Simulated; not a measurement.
H₂S: geometry relaxation

System: H₂S.
Method: RKS PBE0-D4/def2-TZVP.

Figures and captions count atoms from 1; the log counts them from 0 in places.

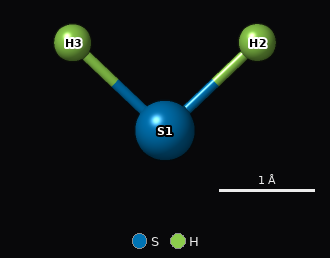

Fig. 1: The input geometry (ball-and-stick view, seen on its broad side; atoms are numbered from 1 in the order of the input). Bond lengths as drawn: H–S 1.34 Å.

The input
```yaml
crystal:
  periodic: [false, false, false]
  atoms:
    - {symbol: S, position_ang: [0.885513, 1.951079, 0.160029]}
    - {symbol: H, position_ang: [2.057799, 1.456977, -0.273902]}
    - {symbol: H, position_ang: [1.277853, 1.946692, 1.445329]}
basis:
  gaussian: {orbitals: def2-TZVP}
hamiltonian: {xc: pbe0, dispersion: d4}
relax: {f_tol: 0.005, max_steps: 200}
```

Hardware: 8 threads of Intel Xeon, 63 GiB of memory available, shared host.

Command:
```bash
dft run in.yaml --threads 8 --pin off --events-out ev --progress --plain --max-ram 19148MiB
```

Output
```
Functional definition: PBE0
  name "PBE0"
  cite "Adamo & Barone, J. Chem. Phys. 110, 6158 (1999) doi:10.1063/1.478522"
  cite "Perdew, Burke & Ernzerhof, Phys. Rev. Lett. 77, 3865 (1996) doi:10.1103/PhysRevLett.77.3865"
  parent pbe
  parameter a = 0.25
  parameter kappa = 0.804
  parameter beta = 0.06672455060314922
  exchange = (1 - a)*pbe_x(kappa = kappa, mu = beta*pi^2/3) + a*exact_x
  correlation = pbe_c(beta = beta)
359 factors; their error is unknown
mean field evaluation 1: about -10864.0300 eV, gradient 1.2e1 eV
mean field evaluation 2: about -10864.1806 eV, gradient 1.1e1 eV
mean field evaluation 4: about -10864.4260 eV, gradient 2.6e-1 eV
mean field evaluation 8: about -10864.4499 eV, gradient 8.2e-4 eV
mean field -10864.44988056 eV, -399.2611689218 hartree, gradient 5.5e-5 eV, S^2 0.000000; 0 other end points of the search recorded, 0 dependent functions left out
the calculation of the forces begins
reference -10864.44989706 eV, -399.2611695282 hartree; 9, 9 occupied and 40, 40 virtual orbitals, 359 factors
relax step   1: F+E_penalty+E_count = -10864.46205685 eV  Δ(F+E_penalty+E_count) = +0.000e0 eV  max|allowed force component| = 8.094e-2 eV/Å  Δτ_max = 0.0000 Å  (21 SCF iters, accepted)
these checks for a lower state are left out or cut short: starts, cluster_reference, orbital_swaps, neighbouring_geometries, increment
359 factors; their error is unknown
mean field evaluation 16: about -10864.4504 eV, gradient 1.5e-5 eV
mean field -10864.45042358 eV, -399.2611888774 hartree, gradient 2.5e-5 eV, S^2 0.000000; 0 other end points of the search recorded, 0 dependent functions left out
the calculation of the forces begins
reference -10864.45044009 eV, -399.2611894845 hartree; 9, 9 occupied and 40, 40 virtual orbitals, 359 factors
relax step   2: F+E_penalty+E_count = -10864.46260561 eV  Δ(F+E_penalty+E_count) = -5.488e-4 eV  max|allowed force component| = 3.899e-2 eV/Å  Δτ_max = 0.0085 Å  (25 SCF iters, accepted)
these checks for a lower state are left out or cut short: starts, cluster_reference, orbital_swaps, neighbouring_geometries, increment
359 factors; their error is unknown
mean field -10864.45046066 eV, -399.2611902401 hartree, gradient 8.6e-5 eV, S^2 0.000000; 0 other end points of the search recorded, 0 dependent functions left out
the calculation of the forces begins
reference -10864.45047717 eV, -399.2611908469 hartree; 9, 9 occupied and 40, 40 virtual orbitals, 359 factors
relax step   3: F+E_penalty+E_count = -10864.46264069 eV  Δ(F+E_penalty+E_count) = -3.508e-5 eV  max|allowed force component| = 9.401e-3 eV/Å  Δτ_max = 0.0010 Å  (17 SCF iters, accepted)
these checks for a lower state are left out or cut short: starts, cluster_reference, orbital_swaps, neighbouring_geometries, increment
359 factors; their error is unknown
mean field -10864.45046316 eV, -399.2611903321 hartree, gradient 2.8e-5 eV, S^2 0.000000; 0 other end points of the search recorded, 0 dependent functions left out
the calculation of the forces begins
reference -10864.45047967 eV, -399.2611909389 hartree; 9, 9 occupied and 40, 40 virtual orbitals, 359 factors
relax step   4: F+E_penalty+E_count = -10864.46264268 eV  Δ(F+E_penalty+E_count) = -1.990e-6 eV  max|allowed force component| = 1.738e-5 eV/Å  Δτ_max = 0.0002 Å  (17 SCF iters, accepted)
359 factors; their error is unknown
mean field evaluation 32: about -10864.4505 eV, gradient 2.8e-5 eV
```

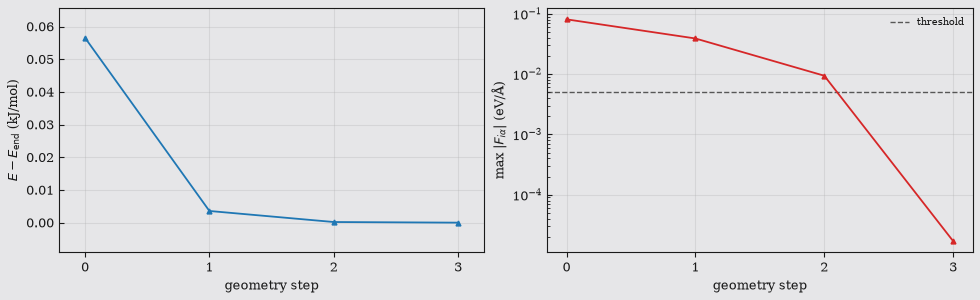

Fig. 2: Progress of the relaxation, step by step (the first geometry is step 0 here and step 1 in the log). The largest moves after the best rigid fit, 0.008 Å, are those of H2 and H3. By element the largest moves are H 0.008 Å, S 0.003 Å. Over 3 geometry steps the energy falls by 0.06 kJ/mol. The largest force component goes from 0.081 to under 0.0001 eV/Å. (Atoms are counted from 1 in the order of the input.)

```
mean field -10864.45046316 eV, -399.2611903321 hartree, gradient 2.8e-5 eV, S^2 0.000000; 1 other end points of the search recorded, 0 dependent functions left out
the calculation of the forces begins
reference -10864.45047967 eV, -399.2611909389 hartree; 9, 9 occupied and 40, 40 virtual orbitals, 359 factors
Total energy: -10864.46265919 eV, -399.2616385278 hartree
Atom 0 at     0.883140     1.951823     0.158631 Å, force     0.000003    -0.000001     0.000007 eV/Å
Atom 1 at     2.055857     1.458557    -0.266417 Å, force    -0.000006     0.000003     0.000010 eV/Å
Atom 2 at     1.282168     1.944368     1.439242 Å, force     0.000002    -0.000003    -0.000017 eV/Å
Dipole moment:     0.204711    -0.065216     0.111433 e Å
```

Trajectory as extended XYZ (Å, eV, eV/Å), 4 frames, from step=1 to step=4
```
3
Properties=species:S:1:pos:R:3:forces:R:3 step=1 energy=-10864.46206
S     0.8855    1.9511    0.1600    0.0336  -0.0114   0.0124
H     2.0578    1.4570   -0.2739   -0.0533   0.0280   0.0685
H     1.2779    1.9467    1.4453    0.0198  -0.0166  -0.0809
3
Properties=species:S:1:pos:R:3:forces:R:3 step=2 energy=-10864.46261
S     0.8821    1.9522    0.1581    0.0390  -0.0127   0.0190
H     2.0562    1.4585   -0.2657   -0.0247   0.0094  -0.0002
H     1.2829    1.9441    1.4390   -0.0143   0.0033  -0.0188
3
Properties=species:S:1:pos:R:3:forces:R:3 step=3 energy=-10864.46264
S     0.8829    1.9519    0.1585    0.0094  -0.0031   0.0046
H     2.0560    1.4585   -0.2664   -0.0065   0.0026   0.0011
H     1.2823    1.9443    1.4393   -0.0029   0.0005  -0.0057
3
Properties=species:S:1:pos:R:3:forces:R:3 step=4 energy=-10864.46264
S     0.8831    1.9518    0.1586    0.0000   0.0000   0.0000
H     2.0559    1.4586   -0.2664    0.0000   0.0000   0.0000
H     1.2822    1.9444    1.4392    0.0000   0.0000   0.0000
```

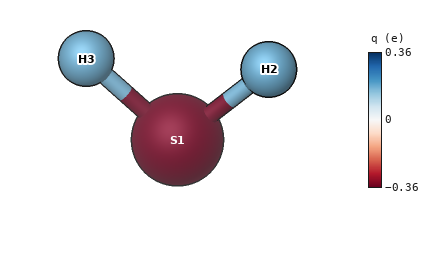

Fig. 3: Mulliken charges, as the colour of each atom (ball-and-stick view, seen at a tilt; atoms are numbered from 1 in the order of the input; Mulliken charges depend strongly on the basis). By element: S −0.35 and H +0.17 e.

Summary

| quantity | value |
| --- | --- |
| outcome | converged |
| total energy | −10864.4627 eV |
| mean-field energy | −10864.4505 eV |
| dispersion energy | −0.0122 eV |
| SCF solution under orbital rotations | stable |
| largest force (length of the vector) at the end | under 0.001 eV/Å |
| dipole moment | 1.16 D |
| peak memory | 0.51 GiB |

Timing: the PBE0-D4/def2-TZVP relaxation behind this (3 atoms in its input) took 0.35 s of wall time on 8 threads of Intel Xeon 6975P-C. The machine was shared with other jobs. The program was a development build.
